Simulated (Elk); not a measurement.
# CrSBr: which magnetic order is lowest

Does CrSBr prefer parallel or opposed moments, or none?

Method: PBE with U = 3.50 eV on Cr d; all-electron APW+lo, Dirac cores, scalar-relativistic bands, in Elk 11.2.3 (patched build).

The experiments to compare with:

“Dynamic Magnetic Crossover at the Origin of the Hidden-Order in van der Waals Antiferromagnet CrSBr” (2022, arxiv:2203.11785) reports for CrSBr, orthorhombic FeOCl-type, by neutron powder diffraction, Rietveld (ground CVT-grown single crystals, 1.8 K): moment (ordered moment per Cr) 3.09 ± 0.01 μB.

## 1. Starting point

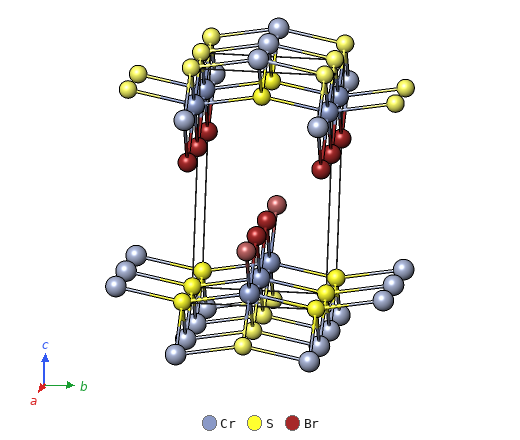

The starting structure, seen slightly off an axis (chromium light blue, sulfur yellow, bromine red). 2×1×1 cells are drawn. Some periodic images of atoms are drawn too.

The cell comes from a database of computed structures and need not be the stable phase.

## 2. Start 1: ferro ++

The parallel start comes first: it fits the smallest cell, keeps the most symmetry and shows whether parallel moments form. A Hubbard term is added for the open shell, at a value in common use.

Moments are seeded by fields in the spheres (the last three columns under atoms), set against the wanted direction and reduced each loop.

elk.in

```
tasks
  0

xctype
  20

rgkmax
  7.0

nempty
  8

swidth
  0.003675

reducebf
  0.6

epsengy
  1e-05

maxscl
  100

lmaxi
  3

spinpol
  .true.

sppath
  './'

avec
  6.69049246085 0.00000000000 0.00000000000
  0.00000000000 8.98653938987 0.00000000000
  0.00000000000 0.00000000000 15.86244112001

atoms
  3
  'Cr.in'
  2
  0.5000000000 0.0000000000 0.8787434000   0.000000 0.000000 -0.300000
  0.0000000000 0.5000000000 0.1212566000   0.000000 0.000000 -0.300000
  'S.in'
  2
  0.5000000000 0.5000000000 0.9295014300   0.000000 0.000000 0.000000
  0.0000000000 0.0000000000 0.0704985700   0.000000 0.000000 0.000000
  'Br.in'
  2
  0.0000000000 0.0000000000 0.6659578600   0.000000 0.000000 0.000000
  0.5000000000 0.5000000000 0.3340421400   0.000000 0.000000 0.000000

ngridk
  8 6 4

dft+u
  1 1
  1 2 0.128623 0.000000
```

Run with:

```console
$ OMP_NUM_THREADS=4 elk
```

Numbers of over 12 decimals in the logs are rounded to 6 here.

What it wrote:

```text
Warning(init1): few empty states an atom for a second variation :    8.000000000
 they are its basis, with spin, DFT+U, afieldc (12 by default), in Hartree-Fock and RDMFT; 30 and more for pressures
Warning(gndstate): core states of species 2 leak from the muffin-tin :   0.1066851255E-03
Warning(gndstate): forces or DFT+U at lmaxo under 8 : 6
  [figures from our tests cut]: type lmaxo 8 and lmaxapw 10

--- INFO.OUT ---
┌─────────────────────────┐
│ Elk code version 11.2.3 │
└─────────────────────────┘

All units are atomic (Hartree, Bohr, etc.)

┌─────────────────────────────────────────────────┐
│ Ground-state run starting from atomic densities │
└─────────────────────────────────────────────────┘

Lattice vectors :
   6.690492461       0.000000000       0.000000000
   0.000000000       8.986539390       0.000000000
   0.000000000       0.000000000       15.86244112

Reciprocal lattice vectors :
  0.9391214987       0.000000000       0.000000000
   0.000000000      0.6991774069       0.000000000
   0.000000000       0.000000000      0.3961045630

Unit cell volume      :    953.7193430
Brillouin zone volume :   0.2600872209

Muffin-tin inner radius fraction :   0.1000000000E-01

Nuclei treated as point charges

Species : 1 (Cr)
 parameters loaded from : Cr.in
 name : chromium
 nuclear charge    :   -24.00000000
 electronic charge :    24.00000000
 atomic mass :    94783.09202
 muffin-tin radius :    2.317752789
 number of radial points in muffin-tin :    993
 inner part over the whole radius :   0.9960200686E-02
 number on inner part of muffin-tin    :    699
 approximate nuclear radius :   0.6987106690E-04
 number of mesh points to nuclear radius :    329
 atomic positions (lattice), magnetic fields (Cartesian) :
  1 :   0.25000000  0.25000000  0.37874340    0.00000000  0.00000000 -0.30000000
  2 :  -0.25000000 -0.25000000 -0.37874340    0.00000000  0.00000000 -0.30000000

Species : 2 (S)
 parameters loaded from : S.in
 name : sulphur
 nuclear charge    :   -16.00000000
 electronic charge :    16.00000000
 atomic mass :    58450.91931
 muffin-tin radius :    2.138473664
 number of radial points in muffin-tin :    793
 inner part over the whole radius :   0.9975579363E-02
 number on inner part of muffin-tin    :    554
 approximate nuclear radius :   0.6195814986E-04
 number of mesh points to nuclear radius :    251
 atomic positions (lattice), magnetic fields (Cartesian) :
  1 :   0.25000000 -0.25000000  0.42950143    0.00000000  0.00000000  0.00000000
  2 :  -0.25000000  0.25000000 -0.42950143    0.00000000  0.00000000  0.00000000

Species : 3 (Br)
 parameters loaded from : Br.in
 name : bromine
 nuclear charge    :   -35.00000000
 electronic charge :    35.00000000
 atomic mass :    145656.0816
 muffin-tin radius :    2.384437191
 number of radial points in muffin-tin :    993
 inner part over the whole radius :   0.9952922933E-02
 number on inner part of muffin-tin    :    703
 approximate nuclear radius :   0.7858070945E-04
 number of mesh points to nuclear radius :    344
 atomic positions (lattice), magnetic fields (Cartesian) :
  1 :  -0.25000000  0.25000000  0.16595786    0.00000000  0.00000000  0.00000000
  2 :   0.25000000 -0.25000000 -0.16595786    0.00000000  0.00000000  0.00000000

Total number of atoms per unit cell :    6
Total muffin-tin volume :    299.8094807
 ratio of muffin-tin to unit cell volume :   0.3143581840

Spin treatment :
 spin-polarised
 global magnetic field (Cartesian) :    0.000000000       0.000000000       0.000000000
 collinear magnetisation in z-direction

Number of Bravais lattice symmetries :    8
Number of crystal symmetries         :    8
Crystal has inversion symmetry
Real symmetric eigensolver will be used

k-point grid :      8     6     4
k-point offset :    0.000000000       0.000000000       0.000000000
k-point set is reduced with full crystal symmetry group
Total number of k-points :       60

Muffin-tin radius times maximum |G+k| :    7.000000000
 using average radius
Maximum |G+k| for APW functions       :    3.069877587
Maximum (1/2)|G+k|²                   :    4.712074200
Maximum |G| for potential and density :    12.00000000
Constant for pseudocharge density :    7
 order of it for each species :   14  14  14
 order of it for pair densities of each species (exact exchange by exxq0 0: 14) :   10   8  11
Radial integration step length :    1

G-vector grid sizes :     27    35    63
Number of G-vectors :    27815

Maximum angular momentum used for
 APW functions            :    8
 outer part of muffin-tin :    6
 inner part of muffin-tin :    3

Total nuclear charge    :   -150.0000000
Total core charge       :    76.00000000
Total valence charge    :    74.00000000
Total excess charge     :    0.000000000
Total electronic charge :    150.0000000

Effective Wigner radius, rₛ :    1.149247517

Number of empty states         :     48
Total number of valence states :    172
Total number of core states    :     76

Third-order local-orbitals added for an l without core states : T
Total number of local-orbitals :     96

Exchange-correlation functional :     20     0     0
 Perdew-Burke-Ernzerhof, Phys. Rev. Lett. 77, 3865 (1996)
 gradient requirement :    1
 generalised gradient approximation (GGA)

DFT+U calculation
 fully localised limit (FLL)
 see Phys. Rev. B 52, R5467 (1995)
 species : 1 (Cr), l = 2, U =   0.12862300, J =   0.00000000

Smearing type :    3
 Fermi-Dirac
Smearing width :   0.3675000000E-02
Effective electronic temperature (K) :    1160.473216

Mixing type :    3
 Broyden mixing, J. Phys. A: Math. Gen. 17, L317 (1984)

Kohn-Sham potential initialised from atomic data

┌──────────────────────────────┐
│ Self-consistent loop started │
└──────────────────────────────┘

┌─────────────────┐
│ Loop number : 1 │
└─────────────────┘

Energies :
 Fermi                       :     0.92478959652152E-01
 sum of occupied eigenvalues :     -4721.6128937124
 electron kinetic            :      8262.4439707742
 core electron kinetic       :      7573.6374099144
 Coulomb                     :     -16044.051999110
 Coulomb potential           :     -12561.687628720
 nuclear-nuclear             :     -932.99802605190
 electron-nuclear            :     -17680.323946863
 Hartree                     :      2569.2699738049
 Madelung                    :     -9763.2081847495
 xc potential                :     -422.17068194908
 xc effective B-field        :    -0.235647
 external B-field            :      0.000000
 exchange                    :     -325.60205285083
 correlation                 :     -6.833324
 DFT+U                       :     0.218201
 electron entropic           :    -0.55753545256948E-02
[...]
Coulomb                     :     -16045.233279603
 Coulomb potential           :     -12561.105722807
 nuclear-nuclear             :     -932.99802605190
 electron-nuclear            :     -17683.274041611
 Hartree                     :      2571.0387880600
 Madelung                    :     -9764.6804181996
 xc potential                :     -411.68652934926
 xc effective B-field        :    -0.306792
 external B-field            :      0.000000
 exchange                    :     -325.77426539104
 correlation                 :     -6.825051
 DFT+U                       :     0.263659
 electron entropic           :    -0.60065147794164E-04
 total energy                :     -8126.0353022579
 (external B-field energy excluded from total)

Density of states at Fermi energy :   0.5792964700
 (states/Hartree/unit cell)

Estimated indirect band gap :   0.3267871291E-01
 from k-point 41 to k-point 1
Estimated direct band gap   :   0.3572406164E-01
 at k-point 41

Charges :
 core                        :    76.00000000
 valence                     :    74.00000000
 interstitial                :    9.878259768
 muffin-tins (core leakage)
  species : 1 (Cr)
   atom 1                    :    21.56642519     ( -0.2214570358E-06)
   atom 2                    :    21.56642519     ( -0.2214570358E-06)
  species : 2 (S)
   atom 1                    :    14.87564535     (  0.1052278372E-03)
   atom 2                    :    14.87564535     (  0.1052278372E-03)
  species : 3 (Br)
   atom 1                    :    33.61879957     (  0.2550416576E-04)
   atom 2                    :    33.61879957     (  0.2550416576E-04)
 total in muffin-tins        :    140.1217402
 total calculated charge     :    149.9999809
 total charge                :    150.0000000
 error                       :   0.1906167560E-04

Moments :
 interstitial                :   0.7595759868
 muffin-tins
  species : 1 (Cr)
   atom 1                    :    2.556358365
   atom 2                    :    2.556358365
  species : 2 (S)
   atom 1                    :   0.3081825789E-01
   atom 2                    :   0.3081825789E-01
  species : 3 (Br)
   atom 1                    :   0.3218009202E-01
   atom 2                    :   0.3218009202E-01
 total in muffin-tins        :    5.238713430
 total moment                :    5.998289417

RMS change in Kohn-Sham potential (target) :    4.150613405     (  0.1000000000E-05)
Absolute change in total energy (target)   :    12.20452284     (  0.1000000000E-04)

[... loops 3 to 21 left out ...]

┌──────────────────┐
│ Loop number : 22 │
└──────────────────┘

Energies :
 Fermi                       :     0.116923
 sum of occupied eigenvalues :     -4709.5362473954
 electron kinetic            :      8273.1797496132
 core electron kinetic       :      7572.2660766730
 Coulomb                     :     -16053.380583710
 Coulomb potential           :     -12549.368369431
 nuclear-nuclear             :     -932.99802605190
 electron-nuclear            :     -17711.238859356
 Hartree                     :      2590.8563016978
 Madelung                    :     -9778.6963989946
 xc potential                :     -432.95224150619
 xc effective B-field        :    -0.395385
 external B-field            :      0.000000
 exchange                    :     -326.78397395079
 correlation                 :     -6.834782
 DFT+U                       :     0.352570
 electron entropic           :    -0.41334371730414E-04
 total energy                :     -8113.4670610624
 (external B-field energy excluded from total)

Density of states at Fermi energy :   0.4280890084
 (states/Hartree/unit cell)

Estimated indirect band gap :   0.3611280176E-01
 from k-point 1 to k-point 25
Estimated direct band gap   :   0.3878454437E-01
 at k-point 1

Charges :
 core                        :    76.00000000
 valence                     :    74.00000000
 interstitial                :    9.321338287
 muffin-tins (core leakage)
  species : 1 (Cr)
   atom 1                    :    22.42400863     ( -0.2214591355E-06)
   atom 2                    :    22.42400863     ( -0.2214591355E-06)
  species : 2 (S)
   atom 1                    :    14.43129327     (  0.1066851328E-03)
   atom 2                    :    14.43129327     (  0.1066851328E-03)
  species : 3 (Br)
   atom 1                    :    33.48402896     (  0.2561646006E-04)
   atom 2                    :    33.48402896     (  0.2561646006E-04)
 total in muffin-tins        :    140.6786617
 total calculated charge     :    150.0002966
 total charge                :    150.0000000
 error                       :   0.2966077128E-03

Moments :
 interstitial                :   0.3571746043
 muffin-tins
  species : 1 (Cr)
   atom 1                    :    3.019457490
   atom 2                    :    3.019457490
  species : 2 (S)
   atom 1                    :  -0.1596616141
   atom 2                    :  -0.1596616141
  species : 3 (Br)
   atom 1                    :  -0.3844234829E-01
   atom 2                    :  -0.3844234829E-01
 total in muffin-tins        :    5.642707056
 total moment                :    5.999881661

RMS change in Kohn-Sham potential (target) :   0.9538156535E-06 (  0.1000000000E-05)
Absolute change in total energy (target)   :   0.5212397809E-05 (  0.1000000000E-04)

Convergence targets achieved

┌──────────────────┐
│ Loop number : 23 │
└──────────────────┘

Energies :
 Fermi                       :     0.116924
 sum of occupied eigenvalues :     -4709.5362944533
 electron kinetic            :      8273.1797244984
 core electron kinetic       :      7572.2660578024
 Coulomb                     :     -16053.380597090
 Coulomb potential           :     -12549.368372335
 nuclear-nuclear             :     -932.99802605190
 electron-nuclear            :     -17711.238883266
 Hartree                     :      2590.8563122276
 Madelung                    :     -9778.6964109225
 xc potential                :     -432.95226372189
 xc effective B-field        :    -0.395382
 external B-field            :      0.000000
 exchange                    :     -326.78397267159
 correlation                 :     -6.834782
 DFT+U                       :     0.352570
 electron entropic           :    -0.41327935606303E-04
 total energy                :     -8113.4670988871
 (external B-field energy excluded from total)

Density of states at Fermi energy :   0.4280098444
 (states/Hartree/unit cell)

Estimated indirect band gap :   0.3611437602E-01
 from k-point 1 to k-point 25
Estimated direct band gap   :   0.3878572321E-01
 at k-point 1

Charges :
 core                        :    76.00000000
 valence                     :    74.00000000
 interstitial                :    9.321338835
 muffin-tins (core leakage)
  species : 1 (Cr)
   atom 1                    :    22.42400896     ( -0.2214592474E-06)
   atom 2                    :    22.42400896     ( -0.2214592474E-06)
  species : 2 (S)
   atom 1                    :    14.43129238     (  0.1066851255E-03)
   atom 2                    :    14.43129238     (  0.1066851255E-03)
  species : 3 (Br)
   atom 1                    :    33.48402924     (  0.2561645724E-04)
   atom 2                    :    33.48402924     (  0.2561645724E-04)
 total in muffin-tins        :    140.6786612
 total calculated charge     :    150.0002966
 total charge                :    150.0000000
 error                       :   0.2966097467E-03

Moments :
 interstitial                :   0.3571809544
 muffin-tins
  species : 1 (Cr)
   atom 1                    :    3.019438948
   atom 2                    :    3.019438948
  species : 2 (S)
   atom 1                    :  -0.1596485567
   atom 2                    :  -0.1596485567
  species : 3 (Br)
   atom 1                    :  -0.3844004071E-01
   atom 2                    :  -0.3844004071E-01
 total in muffin-tins        :    5.642700700
 total moment                :    5.999881655

┌──────────────────────────────┐
│ Self-consistent loop stopped │
└──────────────────────────────┘

Warning : core states of species 2 leak from the muffin-tin :   0.1066851255E-03

Warning : forces or DFT+U at lmaxo under 8 : 6

Wrote STATE.OUT
```

Wall time 14 min (4 threads of Arm Neoverse V1, shared host); peak memory 0.53 GiB.

Spin moment in the muffin-tin sphere by atom:

| atom | spin moment in the muffin-tin sphere (μB) |
| --- | --- |
| Cr1 | 3.02 |
| Cr2 | 3.02 |
| S3 | -0.16 |
| S4 | -0.16 |
| Br5 | -0.04 |
| Br6 | -0.04 |

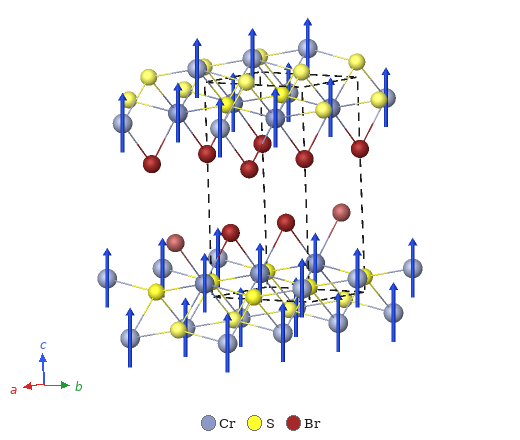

Spin moment in the muffin-tin sphere as arrows, the longest 3.02 μB. Up and down stand for the sign. Arrows give size and sign along the axis of quantisation, drawn up and down the page. 2×1×1 cells are drawn. Some periodic images of atoms are drawn too.

This step gave:

```yaml
density_of_states_at_the_fermi_level: 0.01573 states/eV/cell
moment_between_the_spheres: 0.3572 μB
magnetization: 6.000 μB
final_state: ferromagnetic
```

After 23 cycles the largest moment stands at 3.02 μB.

(Part 1 of 2 ends here.)

[Logs and program files are shortened in this print: banners, set-up blocks, solver, clock and traceback lines can be left out without a mark of their own.]

[Logs are printed without paths, hosts, clocks, repeated set-up lines and the standing remarks that a program may print on its own settings, such as how far it seeks lower states.]

[Hosts, paths, dates, database ids (printed as entryN), source tags and the programs' standing remarks are cut or masked in the printed files.]

[Where a cell is said to come from a database of computed structures, the database is the Materials Project.]
